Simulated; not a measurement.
**Sb_i (4-fold void) (0) in a 88-atom cell of Li5SbO5 (C2/m)**

Wanted: the geometry of Sb_i (4-fold void) at charge 0 in Li5SbO5 (C2/m), and the states that it brings. We take a cell of 88 host atoms with 1 Sb put in.

Calculated with an electronic-structure code; plane-wave PAW DFT, PBEsol; relaxation and single points of a defect supercell.

## 1. The structure

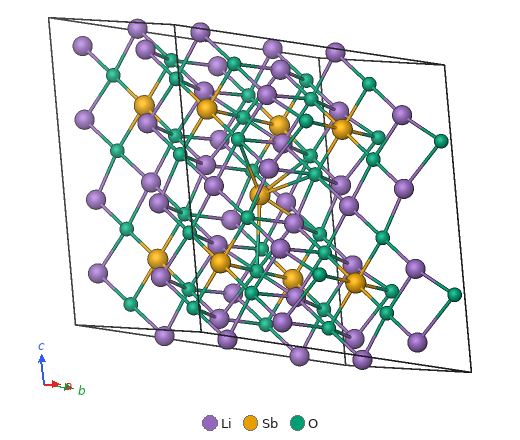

The cell as given, slightly off an axis (lithium purple, antimony orange, oxygen teal). Some periodic images of atoms are drawn too.

The cell holds 89 atoms: 40 Li, 9 Sb and 40 O. Cell: a = 10.478 Å, b = 10.478 Å, c = 11.601 Å, α = 107.4°, β = 107.4°, γ = 45.2°. It derives from Li5SbO5 (space group C2/m). Nearest the centre at fractional (0.275, 0.275, 0.252): Sb89 at 0.00 Å, Li5 at 2.06 Å, Li3 at 2.07 Å, Li46 at 2.07 Å, Li24 at 2.07 Å, Li4 at 2.57 Å, O54 at 2.65 Å, O32 at 2.65 Å.

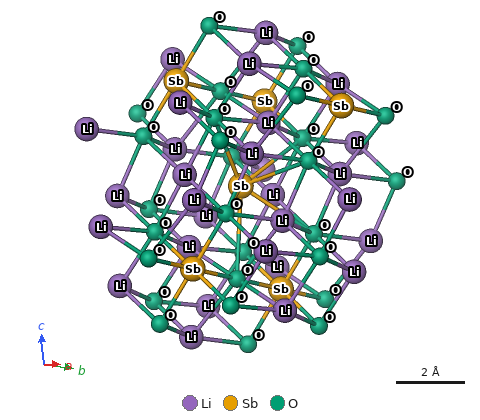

The atoms within 5 Å of the centre.

The host's dielectric constants go in as inputs: (3.28, 3.42, 3.24) for the electrons alone, principal values (10.17, 11.71, 14.19) with the ions, from a response run on this crystal (DFPT, PBEsol) at that run's own cell.

The cell's shortest repeat is 8.1 Å.

The run is spin-polarised, with the moment locked to 1 μB.

## 2. Geometry, PBEsol

Random displacements of about 0.05 Å break the site symmetry at the start, so that the relaxation can reach a distorted minimum if there is one. Forces are taken at one point at (¼, ¼, ¼). The electron count is odd, so at least one spin is unpaired; this run locks the moment at 1 μB.

q0_M1.relax/input.yaml reads:

```yaml
crystal:
  lattice:
    - [9.67252098, -4.02857631, -0.00426999]
    - [9.67252098, 4.02857631, -0.00426999]
    - [-3.76185093, 0.0, 10.97365032]
  atoms:
    - { symbol: Li, position: [0.14416166, 0.14416166, 0.32854629] }
    - { symbol: Li, position: [0.0, 0.0, 0.25] }
    - { symbol: Li, position: [0.34427385, 0.34427385, 0.43001391] }
    - { symbol: Li, position: [0.15572615, 0.15572615, 0.06998609] }
    - { symbol: Li, position: [0.35583834, 0.35583834, 0.17145371] }
    - { symbol: Sb, position: [0.0, 0.0, 0.0] }
    - { symbol: O, position: [0.07251339, 0.07251339, 0.41288109] }
    - { symbol: O, position: [0.25, 0.25, 0.0] }
    - { symbol: O, position: [0.42104472, 0.42104472, 0.34073076] }
    - { symbol: O, position: [0.07895528, 0.07895528, 0.15926924] }
    - { symbol: O, position: [0.42748661, 0.42748661, 0.08711891] }
    - { symbol: Li, position: [0.14416166, 0.14416166, 0.82854629] }
    - { symbol: Li, position: [0.0, 0.0, 0.75] }
    - { symbol: Li, position: [0.34427385, 0.34427385, 0.93001391] }
    - { symbol: Li, position: [0.15572615, 0.15572615, 0.56998609] }
    - { symbol: Li, position: [0.35583834, 0.35583834, 0.67145371] }
    - { symbol: Sb, position: [0.0, 0.0, 0.5] }
    - { symbol: O, position: [0.07251339, 0.07251339, 0.91288109] }
    - { symbol: O, position: [0.25, 0.25, 0.5] }
    - { symbol: O, position: [0.42104472, 0.42104472, 0.84073076] }
    - { symbol: O, position: [0.07895528, 0.07895528, 0.65926924] }
    - { symbol: O, position: [0.42748661, 0.42748661, 0.58711891] }
    - { symbol: Li, position: [0.14416166, 0.64416166, 0.32854629] }
    - { symbol: Li, position: [0.0, 0.5, 0.25] }
    - { symbol: Li, position: [0.34427385, 0.84427385, 0.43001391] }
    - { symbol: Li, position: [0.15572615, 0.65572615, 0.06998609] }
    - { symbol: Li, position: [0.35583834, 0.85583834, 0.17145371] }
    - { symbol: Sb, position: [0.0, 0.5, 0.0] }
    - { symbol: O, position: [0.07251339, 0.57251339, 0.41288109] }
    - { symbol: O, position: [0.25, 0.75, 0.0] }
    - { symbol: O, position: [0.42104472, 0.92104472, 0.34073076] }
    - { symbol: O, position: [0.07895528, 0.57895528, 0.15926924] }
    - { symbol: O, position: [0.42748661, 0.92748661, 0.08711891] }
    - { symbol: Li, position: [0.14416166, 0.64416166, 0.82854629] }
    - { symbol: Li, position: [0.0, 0.5, 0.75] }
    - { symbol: Li, position: [0.34427385, 0.84427385, 0.93001391] }
    - { symbol: Li, position: [0.15572615, 0.65572615, 0.56998609] }
    - { symbol: Li, position: [0.35583834, 0.85583834, 0.67145371] }
    - { symbol: Sb, position: [0.0, 0.5, 0.5] }
    - { symbol: O, position: [0.07251339, 0.57251339, 0.91288109] }
    - { symbol: O, position: [0.25, 0.75, 0.5] }
    - { symbol: O, position: [0.42104472, 0.92104472, 0.84073076] }
    - { symbol: O, position: [0.07895528, 0.57895528, 0.65926924] }
    - { symbol: O, position: [0.42748661, 0.92748661, 0.58711891] }
    - { symbol: Li, position: [0.64416166, 0.14416166, 0.32854629] }
    - { symbol: Li, position: [0.5, 0.0, 0.25] }
    - { symbol: Li, position: [0.84427385, 0.34427385, 0.43001391] }
    - { symbol: Li, position: [0.65572615, 0.15572615, 0.06998609] }
    - { symbol: Li, position: [0.85583834, 0.35583834, 0.17145371] }
    - { symbol: Sb, position: [0.5, 0.0, 0.0] }
    - { symbol: O, position: [0.57251339, 0.07251339, 0.41288109] }
    - { symbol: O, position: [0.75, 0.25, 0.0] }
    - { symbol: O, position: [0.92104472, 0.42104472, 0.34073076] }
    - { symbol: O, position: [0.57895528, 0.07895528, 0.15926924] }
    - { symbol: O, position: [0.92748661, 0.42748661, 0.08711891] }
    - { symbol: Li, position: [0.64416166, 0.14416166, 0.82854629] }
    - { symbol: Li, position: [0.5, 0.0, 0.75] }
    - { symbol: Li, position: [0.84427385, 0.34427385, 0.93001391] }
    - { symbol: Li, position: [0.65572615, 0.15572615, 0.56998609] }
    - { symbol: Li, position: [0.85583834, 0.35583834, 0.67145371] }
    - { symbol: Sb, position: [0.5, 0.0, 0.5] }
    - { symbol: O, position: [0.57251339, 0.07251339, 0.91288109] }
    - { symbol: O, position: [0.75, 0.25, 0.5] }
    - { symbol: O, position: [0.92104472, 0.42104472, 0.84073076] }
    - { symbol: O, position: [0.57895528, 0.07895528, 0.65926924] }
    - { symbol: O, position: [0.92748661, 0.42748661, 0.58711891] }
    - { symbol: Li, position: [0.64416166, 0.64416166, 0.32854629] }
    - { symbol: Li, position: [0.5, 0.5, 0.25] }
    - { symbol: Li, position: [0.84427385, 0.84427385, 0.43001391] }
    - { symbol: Li, position: [0.65572615, 0.65572615, 0.06998609] }
    - { symbol: Li, position: [0.85583834, 0.85583834, 0.17145371] }
    - { symbol: Sb, position: [0.5, 0.5, 0.0] }
    - { symbol: O, position: [0.57251339, 0.57251339, 0.41288109] }
    - { symbol: O, position: [0.75, 0.75, 0.0] }
    - { symbol: O, position: [0.92104472, 0.92104472, 0.34073076] }
    - { symbol: O, position: [0.57895528, 0.57895528, 0.15926924] }
    - { symbol: O, position: [0.92748661, 0.92748661, 0.08711891] }
    - { symbol: Li, position: [0.64416166, 0.64416166, 0.82854629] }
    - { symbol: Li, position: [0.5, 0.5, 0.75] }
    - { symbol: Li, position: [0.84427385, 0.84427385, 0.93001391] }
    - { symbol: Li, position: [0.65572615, 0.65572615, 0.56998609] }
    - { symbol: Li, position: [0.85583834, 0.85583834, 0.67145371] }
    - { symbol: Sb, position: [0.5, 0.5, 0.5] }
    - { symbol: O, position: [0.57251339, 0.57251339, 0.91288109] }
    - { symbol: O, position: [0.75, 0.75, 0.5] }
    - { symbol: O, position: [0.92104472, 0.92104472, 0.84073076] }
    - { symbol: O, position: [0.57895528, 0.57895528, 0.65926924] }
    - { symbol: O, position: [0.92748661, 0.92748661, 0.58711891] }
    - { symbol: Sb, position: [0.275317, 0.275317, 0.25163] }
  host:
    repeats: [2, 2, 2]
    atoms:
      - { symbol: Li, position: [0.28832333, 0.28832333, 0.65709259] }
      - { symbol: Li, position: [0.0, 0.0, 0.5] }
      # ... 9 more atoms of the perfect host
basis:
  ecutwfc: 420
  xc_grid: 2
hamiltonian:
  xc: pbesol
kpoints:
  mp_grid: { grid: [1, 1, 1], shift: [0.25, 0.25, 0.25] }
magnetization:
  spin_polarized: true
  initial_magnetization: 1
  spin_locking: { lock_magnetization: hard }
scf:
  occupations: { method: fixed }
  max_iter: 80
output:
  forces: true
  charged_corrections:
    epsilon: [3.28, 3.42, 3.24]
    static_epsilon: [[14.06, 0.0, 0.71], [0.0, 11.71, 0.0], [0.71, 0.0, 10.3]]
    defect_position: [0.275317, 0.275317, 0.25163]
relax:
  f_tol: 0.02
  max_steps: 80
  random_displacement: { amplitude: 0.05, seed: 2341 }
checkpoint:
  write: "../q0_M1.relax.run"
  compress: false
  write_wavefunctions: true
  write_every: 100000
```

The run is started by

```bash
$ dft run input.yaml --threads 4 --pin off --max-ram 7536MiB --backend cpu --events-out ev --progress --plain --runs-dir out
```

Numbers of over 12 decimals in the logs are rounded to 6 here.

The log of the run:

```text
[... repeated set-up lines and file paths are left out, and long positions are rounded to six places ...]
Engine: dft, x86_64-unknown-linux-gnu
Pseudopotentials: kind: paw
Pseudopotential: Li, paw, valence charge 3, recommended cutoff 420 eV (normal), Li.paw
Pseudopotential: Sb, paw, valence charge 15, recommended cutoff 420 eV (normal), Sb.paw
Pseudopotential: O, paw, valence charge 6, recommended cutoff 420 eV (normal), O.paw
Functional definition: PBEsol
  exchange = pbesol_x
  correlation = pbesol_c
Crystal: 89 atoms, lattice volume = 855.080 Å³
Basis set: ecut = 420 eV, 16739 PW (Γ), exchange–correlation on 144×144×160 points (8 copies of the dense FFT grid, shifted against one another)
Bands: 337, of which v1, the nominal top of the filled ones, is band 248 counted from 1 (247 counted from 0)
Symmetry: 1 space group operations
k-points: 1
Non-local potential: Li, projectors of the file, l = 0: 3, l = 1: 2, l = 2: 1
Non-local potential: Sb, projectors of the file, l = 0: 2, l = 1: 2, l = 2: 2, l = 3: 2
Non-local potential: O, projectors of the file, l = 0: 2, l = 1: 2, l = 2: 1
PAW form: soft (Blöchl's): semilocal exchange-correlation on the pseudo side does not see the compensation charge
PAW frozen core: Sb, regenerated for the run's functional, and the local potential with it (the file was generated under x = pbe(κ = 0.804, μ = 0.219515), c = pbe(β = 0.066725))
PAW frozen core: O, regenerated for the run's functional, and the local potential with it (the file was generated under x = pbe(κ = 0.804, μ = 0.219515), c = pbe(β = 0.066725))
PAW one-centre angular grid: Li, 110 points (default); XC on 64 Gauss nodes
PAW one-centre angular grid: Sb, 590 points (default); XC on 64 Gauss nodes
PAW one-centre angular grid: O, 110 points (default); XC on 64 Gauss nodes
Initial density: superposition of atomic densities (chi_scale 0.1, normalization cell, long waves kept (reshape's long-wave potential 0.45 eV rms))
Starting moments: Σ|m| = 1 μB on 89 of 89 sites
Initial wavefunctions: pseudopotential atomic-orbital guess
Functional: x = pbesol(κ = 0.804, μ = 0.123457), c = pbesol(β = 0.046)
SCF iter   1: F=—  HF=-88303.707900 eV  |F-HF|=—  |Δ(HF+E_count)|=         —  Δρ=4.24e-2 (↑3.88e-2 ↓4.24e-2)  dr2=8.96e1  dr2_m=4.10e-1  M=1.000 μB ∫|m|=1.036 μB  β_m=0.30  ethr=3.10e-3  ⟨swp⟩=4.0  Hψ=1968  notcnv=0  defer=174
preconditioner: auto → Resta (q_TF=auto, 2.491 Å⁻¹)  ε∞=3.2  [insulator: Δε(μ)=0.062 eV  Ē_g=15.477 eV  n_scr=214 (ndim 8)  ℏωp=22.9 eV  f_vac=0.000  ε∞_Penn≈3.2]
spin=Collinear: Resta preconditioning applied to the charge; magnetization (m = ρ↑ − ρ↓) channel mixes plain (no charge-response kernel on spin).
SCF iter   2: F=—  HF=-88289.324321 eV  |F-HF|=—  |Δ(HF+E_count)|=    1.44e1  Δρ=2.70e-2 (↑2.59e-2 ↓2.70e-2)  dr2=2.54e1  dr2_m=1.50e-1  M=1.000 μB ∫|m|=1.076 μB  β_m=0.42  ethr=3.10e-3  ⟨swp⟩=3.0  Hψ=1115  notcnv=0  defer=172
SCF iter   3: F=—  HF=-88283.444233 eV  |F-HF|=—  |Δ(HF+E_count)|=    5.88e0  Δρ=1.42e-2 (↑1.42e-2 ↓1.37e-2)  dr2=7.12e0  dr2_m=3.51e-2  M=1.000 μB ∫|m|=1.072 μB  β_m=0.46  ethr=3.10e-3  ⟨swp⟩=2.5  Hψ=945  notcnv=0  defer=173
SCF iter   4: F=—  HF=-88282.002559 eV  |F-HF|=—  |Δ(HF+E_count)|=    1.44e0  Δρ=8.49e-3 (↑8.49e-3 ↓8.24e-3)  dr2=3.19e0  dr2_m=1.34e-2  M=1.000 μB ∫|m|=1.225 μB  β_m=0.50  ethr=1.44e-3  ⟨swp⟩=2.0  Hψ=702  notcnv=0  defer=174
SCF iter   5: F=—  HF=-88282.023203 eV  |F-HF|=—  |Δ(HF+E_count)|=   2.06e-2  Δρ=5.03e-3 (↑5.03e-3 ↓4.71e-3)  dr2=1.06e0  dr2_m=7.34e-3  M=1.000 μB ∫|m|=1.173 μB  β_m=0.46  ethr=6.44e-4  ⟨swp⟩=3.0  Hψ=749  notcnv=0  defer=175
SCF iter   6: F=—  HF=-88281.926149 eV  |F-HF|=—  |Δ(HF+E_count)|=   9.71e-2  Δρ=2.92e-3 (↑2.92e-3 ↓2.57e-3)  dr2=3.55e-1  dr2_m=6.71e-3  M=1.000 μB ∫|m|=1.277 μB  β_m=0.59  ethr=2.14e-4  ⟨swp⟩=2.0  Hψ=695  notcnv=0  defer=174
SCF iter   7: F=—  HF=-88281.939864 eV  |F-HF|=—  |Δ(HF+E_count)|=   1.37e-2  Δρ=2.78e-3 (↑2.78e-3 ↓1.65e-3)  dr2=1.28e-1  dr2_m=1.92e-2  M=1.000 μB ∫|m|=1.550 μB  β_m=0.67  ethr=7.18e-5  ⟨swp⟩=2.5  Hψ=748  notcnv=0  defer=175
SCF iter   8: F=—  HF=-88282.016801 eV  |F-HF|=—  |Δ(HF+E_count)|=   7.69e-2  Δρ=2.10e-3 (↑1.98e-3 ↓2.10e-3)  dr2=7.56e-2  dr2_m=1.95e-2  M=1.000 μB ∫|m|=1.884 μB  β_m=0.79  ethr=2.60e-5  ⟨swp⟩=3.0  Hψ=964  notcnv=0  defer=175
SCF iter   9: F=—  HF=-88282.051786 eV  |F-HF|=—  |Δ(HF+E_count)|=   3.50e-2  Δρ=1.59e-3 (↑1.45e-3 ↓1.59e-3)  dr2=8.22e-2  dr2_m=3.56e-3  M=1.000 μB ∫|m|=1.926 μB  β_m=0.76  ethr=1.53e-5  ⟨swp⟩=3.0  Hψ=1087  notcnv=0  defer=175
SCF iter  10: F=—  HF=-88282.050080 eV  |F-HF|=—  |Δ(HF+E_count)|=   1.71e-3  Δρ=1.06e-3 (↑8.09e-4 ↓1.06e-3)  dr2=3.46e-2  dr2_m=3.26e-4  M=1.000 μB ∫|m|=1.952 μB  β_m=0.64  ethr=1.53e-5  ⟨swp⟩=3.0  Hψ=826  notcnv=0  defer=175
SCF iter  11: F=—  HF=-88282.045463 eV  |F-HF|=—  |Δ(HF+E_count)|=   4.62e-3  Δρ=5.53e-4 (↑5.28e-4 ↓5.53e-4)  dr2=1.10e-2  dr2_m=4.91e-4  M=1.000 μB ∫|m|=1.934 μB  β_m=0.82  ethr=6.99e-6  ⟨swp⟩=2.0  Hψ=722  notcnv=0  defer=175
SCF iter  12: F=—  HF=-88282.044411 eV  |F-HF|=—  |Δ(HF+E_count)|=   1.05e-3  Δρ=3.83e-4 (↑2.78e-4 ↓3.83e-4)  dr2=3.74e-3  dr2_m=1.20e-4  M=1.000 μB ∫|m|=1.918 μB  β_m=0.77  ethr=2.22e-6  ⟨swp⟩=2.5  Hψ=963  notcnv=0  defer=175
[...]
relax step   1: F+E_penalty+E_count = -88282.04374017 eV  Δ(F+E_penalty+E_count) = +0.000e0 eV  max|allowed force component| = 4.618e0 eV/Å  Δτ_max = 0.0000 Å  (23 SCF iters, dr2 threshold 1.00e-5 eV, accepted)
[...]
relax step   2: F+E_penalty+E_count = -88285.17642713 eV  Δ(F+E_penalty+E_count) = -3.133e0 eV  max|allowed force component| = 2.127e0 eV/Å  Δτ_max = 0.1969 Å  (12 SCF iters, dr2 threshold 1.00e-4 eV, accepted)
relax step   3: F+E_penalty+E_count = -88286.25959220 eV  Δ(F+E_penalty+E_count) = -1.083e0 eV  max|allowed force component| = 9.302e-1 eV/Å  Δτ_max = 0.2000 Å  (9 SCF iters, dr2 threshold 1.00e-4 eV, accepted)
relax step   4: F+E_penalty+E_count = -88286.74697669 eV  Δ(F+E_penalty+E_count) = -4.874e-1 eV  max|allowed force component| = 3.619e-1 eV/Å  Δτ_max = 0.2000 Å  (10 SCF iters, dr2 threshold 1.00e-4 eV, accepted)
relax step   5: F+E_penalty+E_count = -88287.04959406 eV  Δ(F+E_penalty+E_count) = -3.026e-1 eV  max|allowed force component| = 4.214e-1 eV/Å  Δτ_max = 0.1952 Å  (8 SCF iters, dr2 threshold 1.98e-5 eV, accepted)
relax step   6: F+E_penalty+E_count = -88287.20316377 eV  Δ(F+E_penalty+E_count) = -1.536e-1 eV  max|allowed force component| = 2.114e-1 eV/Å  Δτ_max = 0.2000 Å  (8 SCF iters, dr2 threshold 2.69e-5 eV, accepted)
relax step   7: F+E_penalty+E_count = -88287.24276818 eV  Δ(F+E_penalty+E_count) = -3.960e-2 eV  max|allowed force component| = 1.320e-1 eV/Å  Δτ_max = 0.2000 Å  (7 SCF iters, dr2 threshold 1.12e-5 eV, accepted)
relax step   8: F+E_penalty+E_count = -88287.27179470 eV  Δ(F+E_penalty+E_count) = -2.903e-2 eV  max|allowed force component| = 3.363e-2 eV/Å  Δτ_max = 0.0876 Å  (7 SCF iters, dr2 threshold 4.38e-6 eV, accepted)
relax step   9: F+E_penalty+E_count = -88287.27563004 eV  Δ(F+E_penalty+E_count) = -3.835e-3 eV  max|allowed force component| = 5.096e-2 eV/Å  Δτ_max = 0.0489 Å  (9 SCF iters, accepted)
[...]
relax step  10: F+E_penalty+E_count = -88287.27662107 eV  Δ(F+E_penalty+E_count) = -9.910e-4 eV  max|allowed force component| = 7.841e-3 eV/Å  Δτ_max = 0.0172 Å  (7 SCF iters, accepted)
NSCF: frozen V_eff on 1 k-points
the band table was solved once a step of the walk had ended and its energy, with any forces and stress, was formed, with the checks that follow a solve (3099 applications of the Hamiltonian). They found nothing against the state; [...]
SCF converged after 7 iterations
Stability checked in part: among states of this total moment the steps that led to this state did not find it unstable. No probe was made; neither looks for a lower state of another moment (fixed_total_moment; see scf.lower_state_search)
Magnetization: 1.0000 μB (248.0000 up, 247.0000 down)
Absolute magnetization: 1.0968 μB (∫|ρ↑−ρ↓|, with the PAW one-centre terms)
Spin contamination: 0.0027 ħ² per cell (⟨S²⟩ above its minimum at these occupations)
Per-site moments (μB) at R_I (Å): [(-0.000461855, 0.768654), (-2.296677564877089e-5, 0.815707), (-0.000572779, 0.783537), [... 86 left out ...]
Free energy (F): -88287.276621 eV
Harris-Foulkes:  -88287.276621 eV  (|F-HF|=2.27e-8)
Internal energy: -88287.276621 eV  (E = F + TS)
E sigma→0 (E₀):  -88287.276621 eV
Fermi energy:    8.020378 (↑ 7.873553, ↓ 8.020378) eV
--- Per-component energies (eV) ---
  E_band       = -5070.319638
  E_kinetic    = 9860.205492
  E_local      = -36732.768617  (includes V_loc(G=0)·N_el)
  E_nonlocal   = 3968.052511
  E_hartree    = 14768.902310
  E_xc         = -4625.049837
  E_vxc        = -5228.415091  (∫ρ·V_xc dr)
  E_paw        = -47456.843284  (= ΣΔE_a)
  E_vpaw       = -6475.302573  (= ΣTr[D̂ρ^β])
  E_aug_tail   = 0.098288  (compensation charges beyond the density's cutoff)
  E_ewald      = -28074.271713
  E_core_change = 4.398229  (= ΣΔE_core)
  E_smearing   = -0.000000  (= −TS)
  E_closure    = 0.000000  (closes the sum)
  Σ components = -88287.276621   (vs F -88287.276621, Δ=0.00e0)
--- Forces (eV/Å), atoms counted from 1 ---
  atom   1  Li    -0.00340919     0.00073522     0.00039976
  atom   2  Li    -0.00000580    -0.00230019    -0.00062398
  atom   3  Li     0.00038328     0.00014524     0.00229968
  atom   4  Li    -0.00128265    -0.00028060    -0.00239024
  atom   5  Li     0.00366414    -0.00267139     0.00000194
  [... 3 atoms left out ...]
  atom   9  O     -0.00198900    -0.00135026    -0.00176076
  [... 14 atoms left out ...]
  atom  24  Li     0.00002140     0.00083891     0.00084197
  [... 7 atoms left out ...]
  atom  32  O     -0.00016454     0.00345231    -0.00140716
  [... 13 atoms left out ...]
  atom  46  Li    -0.00080074    -0.00069583     0.00078855
  [... 4 atoms left out ...]
  atom  51  O      0.00097268     0.00182231     0.00150904
  [... 2 atoms left out ...]
  atom  54  O     -0.00079543    -0.00004601    -0.00068898
  [... 34 atoms left out ...]
  atom  89  Sb    -0.00059752     0.00008128     0.00154375
  max |Σ_I F_I| component: 1.13e-5 eV/Å
--- Band table (eV) ---
  k-point 0 ↑: bands = ["-37.2589", "-37.2553", "-37.0006", "-36.9997", [... 329 left out ...] "17.6317", "17.7696", "17.8755", "17.9689"]
  k-point 0 ↓: bands = ["-37.2329", "-37.2294", "-37.0006", "-36.9997", [... 329 left out ...] "17.6550", "17.8141", "17.8961", "18.0131"]
--- Relaxed structure (10 steps of the walk, 10 accepted, 0 SCFs on fresh bases) ---
  F+E_penalty+E_count = -88287.27662107 eV   max|allowed force component| = 7.841e-3 eV/Å
  atoms:
    - { symbol: Li, position: [0.124247, 0.154935, 0.325680] }
    - { symbol: Li, position: [-0.009384, 0.008279, 0.248417] }
    - { symbol: Li, position: [0.380364, 0.330399, 0.438618] }
    - { symbol: Li, position: [0.119826, 0.170251, 0.061784] }
    - { symbol: Li, position: [0.375199, 0.346340, 0.174739] }
    [... 3 atoms left out ...]
    - { symbol: O, position: [0.448617, 0.408296, 0.344662] }
    [... 14 atoms left out ...]
    - { symbol: Li, position: [-0.056963, 0.561629, 0.248441] }
    [... 7 atoms left out ...]
    - { symbol: O, position: [0.046118, 0.608483, 0.155548] }
    [... 13 atoms left out ...]
    - { symbol: Li, position: [0.557331, -0.061088, 0.251917] }
    [... 4 atoms left out ...]
    - { symbol: O, position: [0.603424, 0.049492, 0.422180] }
    [... 2 atoms left out ...]
    - { symbol: O, position: [0.606082, 0.053522, 0.153413] }
    [... 34 atoms left out ...]
    - { symbol: Sb, position: [0.250145, 0.250213, 0.250240] }
```

Wall time 5.2 min (4 threads of AMD EPYC 7R32 (Zen 2), shared host); peak memory 3.4 GiB.

(Continued in part 2 of 2.)

[Logs are printed without paths, hosts, clocks, repeated set-up lines and the standing remarks that a program may print on its own settings, such as how far it seeks lower states.]

[Hosts, paths, dates, database ids (printed as entryN), source tags and the programs' standing remarks are cut or masked in the printed files.]

[A defect's name tells the site on which it was built; relaxed atoms can leave that site.]

[For some hosts the program warned that the k-mesh of the response run may be too coarse for force constants and the static dielectric constant; such warnings are not shown here.]
